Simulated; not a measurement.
# GdAg2: which magnetic order is lowest

Aim: find out whether GdAg2 carries moments, and which collinear order costs least.

Main program and level: unnamed code; PBEsol with U = 6 eV on Gd f; plane-wave spin-polarised DFT, collinear, default PAW files, self-consistent single point.

## (1) Starting point

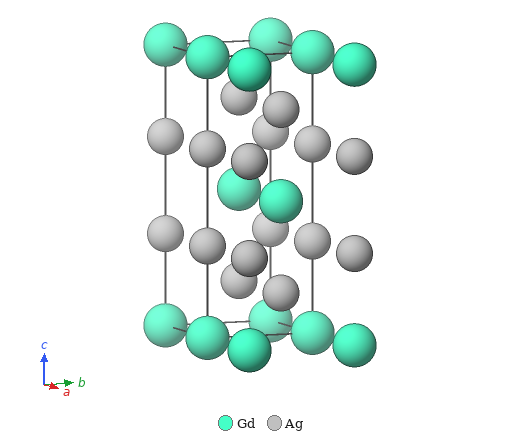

Start, viewed slightly off an axis; gadolinium teal, silver light grey. 2×1×1 cells are drawn. This picture shows the conventional cell, with its axes. Some periodic images of atoms are drawn too.

Structure file:

```cif
data_structure
_symmetry_space_group_name_H-M 'P 1'
_symmetry_Int_Tables_number 1
_cell_length_a 5.3731
_cell_length_b 5.3731
_cell_length_c 5.3731
_cell_angle_alpha 139.232
_cell_angle_beta 139.232
_cell_angle_gamma 59.021
_cell_volume 65.51
loop_
_atom_site_label
_atom_site_type_symbol
_atom_site_fract_x
_atom_site_fract_y
_atom_site_fract_z
_atom_site_occupancy
Gd1 Gd 0.00000 0.00000 0.00000 1
Ag2 Ag 0.32700 0.32700 0.00000 1
Ag3 Ag 0.67300 0.67300 0.00000 1
```

## (2) Order 1, typed as ferro +

The density is converged from the given moments; the state reached depends on that start.

All moments start parallel, the simplest order.

input.yaml

```yaml
crystal:
  lattice:
    - [-1.8715, 1.8715, 4.676]
    - [1.8715, -1.8715, 4.676]
    - [1.8715, 1.8715, -4.676]
  atoms:
    - { symbol: Gd, position: [0.0, 0.0, 0.0], spin: 7.0 }
    - { symbol: Ag, position: [0.327, 0.327, 0.0] }
    - { symbol: Ag, position: [0.673, 0.673, 0.0] }
magnetization:
  spin_polarized: true
kpoints:
  mp_grid: { grid: [14, 14, 14] }
hamiltonian:
  xc: pbesol
  hubbard:
    sites: [{ species: Gd, l: f, u_eff: 6.0 }]
    projectors: ortho-atomic
scf:
  occupations: { method: fermi_dirac, width: 0.1 }
  lower_state_search: "off"
checkpoint:
  write: ground.run
  compress: false
  write_wavefunctions: false
  write_every: 100000
output:
  write_density: true
  write_potential: true
  elf: true
  volumetric_format: npy
```

Command:

```bash
$ dft run input.yaml --threads 4 --pin off --max-ram 8192MiB --backend cpu --events-out ev --progress --plain --runs-dir out
```

Numbers of over 12 decimals in the logs are rounded to 6 here.

The log of the run:

```text
Engine: dft, aarch64-unknown-linux-gnu
Pseudopotentials: kind: paw
Pseudopotential: Gd, paw, valence charge 18, recommended cutoff 420 eV (normal), Gd.paw
Pseudopotential: Ag, paw, valence charge 19, recommended cutoff 420 eV (normal), Ag.paw
Functional definition: PBEsol
  exchange = pbesol_x
  correlation = pbesol_c
Crystal: 3 atoms, lattice volume = 65.511 Å³
Basis set: ecut = 420 eV, 1275 PW (Γ)
Bands: 38, of which v1, the nominal top of the filled ones, is band 28 counted from 1 (27 counted from 0)
Symmetry: 16 space group operations
Space group: I4/mmm (ITA 139), of the structure as read, at distance tolerance 4.0e-5 Å
Magnetic group: BNS 139.531 (UNI 1191), of the structure as read, at distance tolerance 4.0e-5 Å
k-points: 244 of 2744
Non-local potential: Gd, projectors of the file, l = 0: 3, l = 1: 2, l = 2: 2, l = 3: 3
Non-local potential: Ag, projectors of the file, l = 0: 3, l = 1: 2, l = 2: 2, l = 3: 1
PAW form: soft (Blöchl's): semilocal exchange-correlation on the pseudo side does not see the compensation charge
PAW frozen core: Gd, regenerated for the run's functional, and the local potential with it (the file was generated under x = pbe(κ = 0.804, μ = 0.219515), c = pbe(β = 0.066725))
PAW frozen core: Ag, regenerated for the run's functional, and the local potential with it (the file was generated under x = pbe(κ = 0.804, μ = 0.219515), c = pbe(β = 0.066725))
PAW one-centre angular grid: Gd, 590 points (default); XC on 64 Gauss nodes
PAW one-centre angular grid: Ag, 590 points (default); XC on 64 Gauss nodes
Initial density: superposition of atomic densities (chi_scale 0.1, normalization cell, long waves kept (reshape's long-wave potential 0.00 eV rms))
Starting moments: Σ|m| = 7 μB on 1 of 3 sites
Initial wavefunctions: pseudopotential atomic-orbital guess
Functional: x = pbesol(κ = 0.804, μ = 0.123457), c = pbesol(β = 0.046)
SCF iter   1: F=—  HF=-24274.559656 eV  |F-HF|=—  |Δ(HF+E_count)|=         —  Δρ=2.20e-1 (↑1.95e-1 ↓2.20e-1)  dr2=2.47e1  dr2_m=2.18e1  M=7.751 μB ∫|m|=8.126 μB  β_m=1.00  ethr=3.10e-3  ⟨swp⟩=5.4  Hψ=60022  notcnv=0
preconditioner: auto → Kerker (q_TF=auto, 2.658 Å⁻¹)  [metal: Δε(μ)=0.005 eV  Ē_g=9.469 eV  σ=0.100 eV  W_gap=0.01  n_scr=22 (ndim 8)  ℏωp=28.3 eV  f_vac=0.000  D(μ)=1.80/eV (n_scr^D=10)]
spin=Collinear: Kerker preconditioning applied to the charge; magnetization (m = ρ↑ − ρ↓) channel mixes plain (no charge-response kernel on spin).
SCF iter   2: F=—  HF=-24266.961040 eV  |F-HF|=—  |Δ(HF+E_count)|=    7.60e0  Δρ=4.09e-2 (↑2.62e-2 ↓4.09e-2)  dr2=3.86e0  dr2_m=1.19e-1  M=7.498 μB ∫|m|=7.662 μB  β_m=0.30  ethr=3.10e-3  ⟨swp⟩=2.8  Hψ=40988  notcnv=0  defer=133
SCF iter   3: F=—  HF=-24270.165896 eV  |F-HF|=—  |Δ(HF+E_count)|=    3.20e0  Δρ=1.85e-2 (↑1.20e-2 ↓1.85e-2)  dr2=4.35e-1  dr2_m=6.27e-2  M=7.440 μB ∫|m|=7.546 μB  β_m=0.30  ethr=3.10e-3  ⟨swp⟩=2.1  Hψ=35653  notcnv=0  defer=87
SCF iter   4: F=—  HF=-24271.763154 eV  |F-HF|=—  |Δ(HF+E_count)|=    1.60e0  Δρ=1.17e-2 (↑1.17e-2 ↓1.00e-2)  dr2=8.54e-2  dr2_m=4.19e-2  M=7.382 μB ∫|m|=7.468 μB  β_m=0.30  ethr=7.76e-4  ⟨swp⟩=2.3  Hψ=35555  notcnv=0  defer=84
SCF iter   5: F=—  HF=-24272.489046 eV  |F-HF|=—  |Δ(HF+E_count)|=   7.26e-1  Δρ=7.92e-3 (↑7.92e-3 ↓5.28e-3)  dr2=1.64e-2  dr2_m=2.33e-2  M=7.352 μB ∫|m|=7.431 μB  β_m=0.30  ethr=1.52e-4  ⟨swp⟩=2.3  Hψ=37961  notcnv=0  defer=84
SCF iter   6: F=—  HF=-24272.830251 eV  |F-HF|=—  |Δ(HF+E_count)|=   3.41e-1  Δρ=4.84e-3 (↑4.30e-3 ↓4.84e-3)  dr2=1.23e-2  dr2_m=1.05e-2  M=7.340 μB ∫|m|=7.417 μB  β_m=0.30  ethr=2.94e-5  ⟨swp⟩=2.2  Hψ=32790  notcnv=0  defer=84
SCF iter   7: F=—  HF=-24272.998046 eV  |F-HF|=—  |Δ(HF+E_count)|=   1.68e-1  Δρ=3.19e-3 (↑2.74e-3 ↓3.19e-3)  dr2=3.54e-3  dr2_m=4.74e-3  M=7.327 μB ∫|m|=7.399 μB  β_m=0.30  ethr=2.20e-5  ⟨swp⟩=2.0  Hψ=29658  notcnv=0  defer=84
SCF iter   8: F=—  HF=-24273.082651 eV  |F-HF|=—  |Δ(HF+E_count)|=   8.46e-2  Δρ=2.31e-3 (↑2.31e-3 ↓1.83e-3)  dr2=2.04e-4  dr2_m=2.55e-3  M=7.315 μB ∫|m|=7.383 μB  β_m=0.30  ethr=6.32e-6  ⟨swp⟩=2.0  Hψ=30827  notcnv=0  defer=85
Mixer restart at iter 8: flushing history
spin-set hold released at iteration 8 (site moments contracting): the magnetisation degrees of freedom join the quasi-Newton model from the next iteration; the mixer history was flushed
SCF iter   9: F=—  HF=-24273.124257 eV  |F-HF|=—  |Δ(HF+E_count)|=   4.16e-2  Δρ=1.63e-3 (↑1.63e-3 ↓1.29e-3)  dr2=1.30e-4  dr2_m=1.25e-3  M=7.308 μB ∫|m|=7.372 μB  β_m=0.65  ethr=3.65e-7  ⟨swp⟩=2.0  Hψ=31086  notcnv=0  defer=84
SCF iter  10: F=—  HF=-24273.166065 eV  |F-HF|=—  |Δ(HF+E_count)|=   4.18e-2  Δρ=4.67e-4 (↑4.67e-4 ↓2.13e-4)  dr2=8.43e-5  dr2_m=6.67e-5  M=7.285 μB ∫|m|=7.341 μB  β_m=0.67  ethr=2.32e-7  ⟨swp⟩=3.3  Hψ=40500  notcnv=0  defer=85
SCF iter  11: F=—  HF=-24273.166074 eV  |F-HF|=—  |Δ(HF+E_count)|=   8.78e-6  Δρ=1.30e-4 (↑1.30e-4 ↓1.30e-4)  dr2=1.11e-5  dr2_m=8.47e-6  M=7.283 μB ∫|m|=7.338 μB  β_m=0.74  ethr=1.51e-7  ⟨swp⟩=2.0  Hψ=28370  notcnv=0  defer=85
SCF iter  12: F=—  HF=-24273.166087 eV  |F-HF|=—  |Δ(HF+E_count)|=   1.34e-5  Δρ=8.94e-5 (↑8.94e-5 ↓4.00e-5)  dr2=9.08e-6  dr2_m=1.87e-6  M=7.281 μB ∫|m|=7.335 μB  β_m=0.76  ethr=1.98e-8  ⟨swp⟩=2.0  Hψ=28344  notcnv=0  defer=85
SCF iter  13: F=—  HF=-24273.166088 eV  |F-HF|=—  |Δ(HF+E_count)|=   7.56e-7  Δρ=3.44e-5 (↑3.44e-5 ↓1.55e-5)  dr2=2.06e-6  dr2_m=2.43e-7  M=7.281 μB ∫|m|=7.334 μB  β_m=0.88  ethr=1.62e-8  ⟨swp⟩=2.2  Hψ=26850  notcnv=0  defer=85
SCF iter  14: F=—  HF=-24273.166088 eV  |F-HF|=—  |Δ(HF+E_count)|=   3.89e-8  Δρ=8.09e-6 (↑8.09e-6 ↓7.50e-6)  dr2=1.43e-7  dr2_m=9.40e-9  M=7.280 μB ∫|m|=7.333 μB  β_m=0.80  ethr=3.67e-9  ⟨swp⟩=2.2  Hψ=28094  notcnv=0  defer=85
SCF iter  15: F=-24273.166088 eV  HF=-24273.166088 eV  |F-HF|=6.81e-9  |Δ(HF+E_count)|=   5.82e-8  Δρ=2.59e-6 (↑1.49e-6 ↓2.59e-6)  dr2=1.20e-8  dr2_m=6.34e-10  M=7.280 μB ∫|m|=7.333 μB  ethr=1.79e-10  ⟨swp⟩=4.9  Hψ=56992  notcnv=0
SCF 1 converged in 15 iterations: F = -24273.166088 eV  dr2 = 1.20e-8
  greatest PAW one-centre occupation: 1.001 electrons in one spin orbital (limit 2), on the Ag atom at site 2 (counted from 0), in its partial waves of l = 0
SCF converged after 15 iterations
Magnetization: 7.2800 μB (31.6400 up, 24.3600 down)
Absolute magnetization: 7.3344 μB (∫|ρ↑−ρ↓|, with the PAW one-centre terms)
Spin contamination: 0.0164 ħ² per cell (⟨S²⟩ above its minimum at these occupations)
Per-site moments (μB) at R_I (Å): [(7.105608, 1.261468), (-0.00325131, 1.242935), (-0.00325131, 1.242935)]
Free energy (F): -24273.166088 eV
Harris-Foulkes:  -24273.166088 eV  (|F-HF|=6.81e-9)
Internal energy: -24273.121462 eV  (E = F + TS)
E sigma→0 (E₀):  -24273.143775 eV
Entropy (-TS):   -0.044626 eV (-14.875 meV/atom)
Fermi energy:    15.271244 eV
--- Per-component energies (eV) ---
  E_band       = -569.328062
  E_kinetic    = 1458.854259
  E_local      = -6804.039686  (includes V_loc(G=0)·N_el)
  E_nonlocal   = 449.859020
  E_hartree    = 2996.508450
  E_xc         = -600.296405
  E_vxc        = -722.737782  (∫ρ·V_xc dr)
  E_hubbard    = 0.074277  (on-site DFT+U / exact-exchange correction)
  E_vhub       = -20.888409  (the Hubbard potential's part of the band-sum identity)
  E_paw        = -14012.101909  (= ΣΔE_a)
  E_vpaw       = -923.386136  (= ΣTr[D̂ρ^β])
  E_aug_tail   = 0.000579  (compensation charges beyond the density's cutoff)
  E_ewald      = -7763.286695
  E_core_change = 1.306649  (= ΣΔE_core)
  E_smearing   = -0.044626  (= −TS)
  E_closure    = 0.000000  (closes the sum)
  Σ components = -24273.166088   (vs F -24273.166088, Δ=0.00e0)
--- Band table (eV; the first three rows and the last of 488) ---
  k-point 0 ↑: bands = [... 24 lower, 10.5473, 10.5473, 10.6313, 10.7731, 10.7731, 11.3733, 13.9239, 15.4832, ... 6 higher]
  k-point 1 ↑: bands = [... 24 lower, 10.5495, 10.5516, 10.5639, 10.7679, 10.8725, 11.3455, 14.0473, 15.5597, ... 6 higher]
  k-point 2 ↑: bands = [... 24 lower, 10.4684, 10.5574, 10.5782, 10.7458, 11.0033, 11.3236, 14.3723, 15.8005, ... 6 higher]
  k-point 243 ↓: bands = [... 24 lower, 16.3175, 17.9899, 17.9899, 17.9966, 18.0368, 18.0887, 18.0887, 18.1323, ... 6 higher]
Occupation matrices written to <dir>
```

Run time: 29 s. Hardware: 4 threads of Arm Neoverse V2, shared host; peak memory 1.2 GiB; 1.7 min of CPU time.

In the SCF lines HF is the Harris–Foulkes energy and dr2 the Hartree energy of the density residual, in eV; the loop may stop once dr2 is under the threshold and the program's other checks hold. Hψ counts applications of the Hamiltonian.

Site moment by atom:

```tsv
atom	site moment (μB)
Gd1	7.11
Ag2	0.00
Ag3	0.00
```

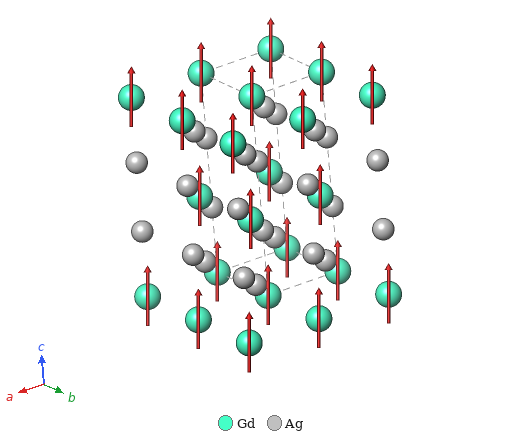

Site moment as arrows, the longest 7.11 μB. Up and down stand for the sign. Arrows give size and sign along the axis of quantisation, drawn up and down the page. 2×2×1 conventional cells are drawn. Some periodic images of atoms are drawn too.

The run ends ferromagnetic, with moments up to 7.11 μB.

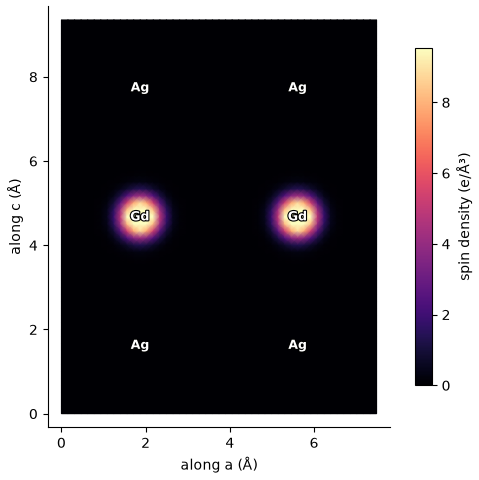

Spin density in the ac plane of the conventional cell at fractional y = 0.000, with atoms of Gd and Ag within 0.2 Å of it. The map starts off the cell's origin, so that atoms lie inside it.

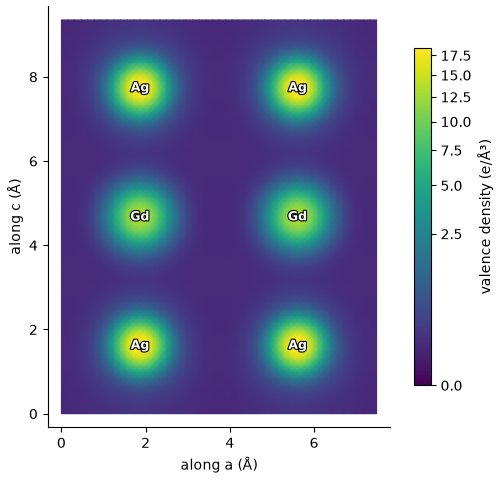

Valence density in the ac plane of the conventional cell at fractional y = 0.000, with atoms of Gd and Ag within 0.2 Å of it. It is the smooth field of the valence electrons, not physical close to the nuclei. The map starts off the cell's origin, so that atoms lie inside it. The colour scale is stretched toward low values.

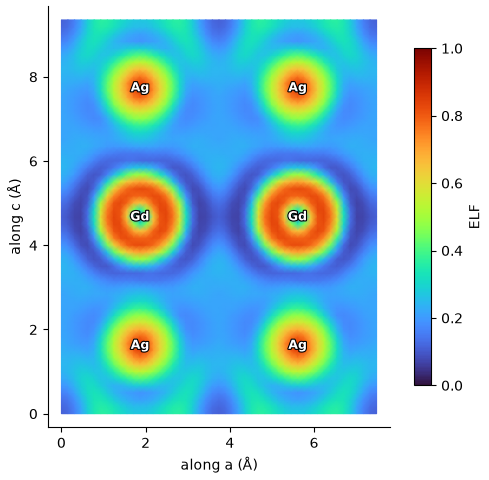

ELF in the ac plane of the conventional cell at fractional y = 0.000, with atoms of Gd and Ag within 0.2 Å of it. It is the smooth field of the valence electrons, not physical close to the nuclei. The map starts off the cell's origin, so that atoms lie inside it.

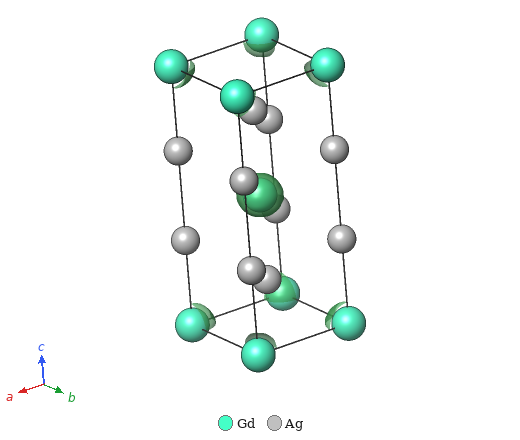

Surface of ELF = 0.77.

## (3) Run 2 (antiferro q=(0,0,1/2) +−)

Wavevectors q are in fractions of the reciprocal vectors of the first cell as typed.

Now an order with opposed moments, at the same cutoff and smearing.

The cell is doubled to 6 atoms to hold this order.

input.yaml, the sections that differ from step 2:

```yaml
crystal:
  lattice:
    - [-1.8715, 1.8715, 4.676]
    - [1.8715, -1.8715, 4.676]
    - [3.743, 3.743, -9.352]
  atoms:
    - { symbol: Gd, position: [0.0, 0.0, 0.0], spin: 7.0 }
    - { symbol: Gd, position: [0.0, 0.0, 0.5], spin: -7.0 }
    - { symbol: Ag, position: [0.327, 0.327, 0.0] }
    - { symbol: Ag, position: [0.327, 0.327, 0.5] }
    - { symbol: Ag, position: [0.673, 0.673, 0.0] }
    - { symbol: Ag, position: [0.673, 0.673, 0.5] }
kpoints:
  mp_grid: { grid: [14, 14, 7] }
# magnetization, hamiltonian, scf, checkpoint: as in step 2
# output: removed
```

The log of the run:

```text
basis.fft_grid_basis auto: the FFT boxes are laid along the combinations [[1, 1, 1], [0, 1, 0], [-1, 1, 0]] of the cell's own vectors, 5.293, 5.373 and 5.293 Å long. The dense box has 36×36×36 points. Along the cell's own vectors, as sized, it would have 36×36×72, 2.00 times as many. basis.fft_grid_basis: typed keeps the cell's own vectors: state it where this run's energies or levels are differenced outside the engine with another run's, or held beside a run that keeps those vectors.
[...]
Crystal: 6 atoms, lattice volume = 131.022 Å³
Basis set: ecut = 420 eV, 2559 PW (Γ), FFT grids on a1+a2+a3, a2, −a1+a2
Bands: 76, of which v1, the nominal top of the filled ones, is band 56 counted from 1 (55 counted from 0)
Symmetry: 8 space group operations
[...]
k-points: 228 of 1372
[...]
Starting moments: Σ|m| = 14 μB on 2 of 6 sites
Starting magnetic order: antiferromagnet; a translation exchanges its spin sublattices: spin-degenerate at every k-point
[...]
SCF iter   1: F=—  HF=-48549.361166 eV  |F-HF|=—  |Δ(HF+E_count)|=         —  Δρ=2.08e-1 (↑2.08e-1 ↓2.08e-1)  dr2=5.02e1  dr2_m=4.37e1  M=0.000 μB ∫|m|=15.963 μB  β_m=1.00  ethr=3.10e-3  ⟨swp⟩=5.4  Hψ=53841  notcnv=0  defer=261
[...]
SCF iter  14: F=-48546.342036 eV  HF=-48546.342036 eV  |F-HF|=4.07e-8  |Δ(HF+E_count)|=   2.67e-7  Δρ=2.64e-6 (↑2.64e-6 ↓2.64e-6)  dr2=6.14e-8  dr2_m=1.37e-9  M=0.000 μB ∫|m|=14.719 μB  ethr=8.93e-11  ⟨swp⟩=2.0  Hψ=54003  notcnv=0
SCF 1 converged in 14 iterations: F = -48546.342036 eV  dr2 = 6.14e-8
[...]
SCF converged after 14 iterations
Magnetization: 0.0000 μB (56.0000 up, 56.0000 down)
Absolute magnetization: 14.7224 μB (∫|ρ↑−ρ↓|, with the PAW one-centre terms)
[...]
Per-site moments (μB) at R_I (Å): [(7.123099, 1.261468), (-7.123099, 1.261468), (0.00328392, 1.242935), (-0.00328392, 1.242935), (0.00328392, 1.242935), (-0.00328392, 1.242935)]
Free energy (F): -48546.342036 eV
[...]
Internal energy: -48546.256049 eV  (E = F + TS)
E sigma→0 (E₀):  -48546.299042 eV
Entropy (-TS):   -0.085987 eV (-14.331 meV/atom)
Fermi energy:    15.269917 eV
[...]
Occupation matrices written to <dir>
```

The job ended after 48 s (4 threads; peak memory 3.1 GiB; 3.2 min of CPU time).

Site moment by atom:

```tsv
atom	site moment (μB)
Gd1	7.12
Gd2	-7.12
Ag3	0.00
Ag4	0.00
Ag5	0.00
Ag6	0.00
```

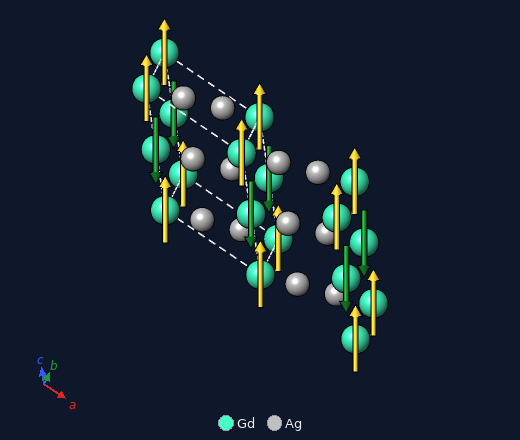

Site moment as arrows, the longest 7.12 μB. Up and down stand for the sign. Arrows give size and sign along the axis of quantisation, drawn up and down the page. The two directions have two colours. 2×1×1 cells are drawn. Some periodic images of atoms are drawn too.

The run ends antiferromagnetic, with moments up to 7.12 μB, 1.64 meV an atom below the first run in free energy.

[end of part 1 of 2]

[Logs and program files are shortened in this print: banners, set-up blocks, solver, clock and traceback lines can be left out without a mark of their own.]

[Logs are printed without paths, hosts, clocks, repeated set-up lines and the standing remarks that a program may print on its own settings, such as how far it seeks lower states.]

[Hosts, paths, dates, database ids (printed as entryN), source tags and the programs' standing remarks are cut or masked in the printed files.]

[Where a cell is said to come from a database of computed structures, the database is the Materials Project.]
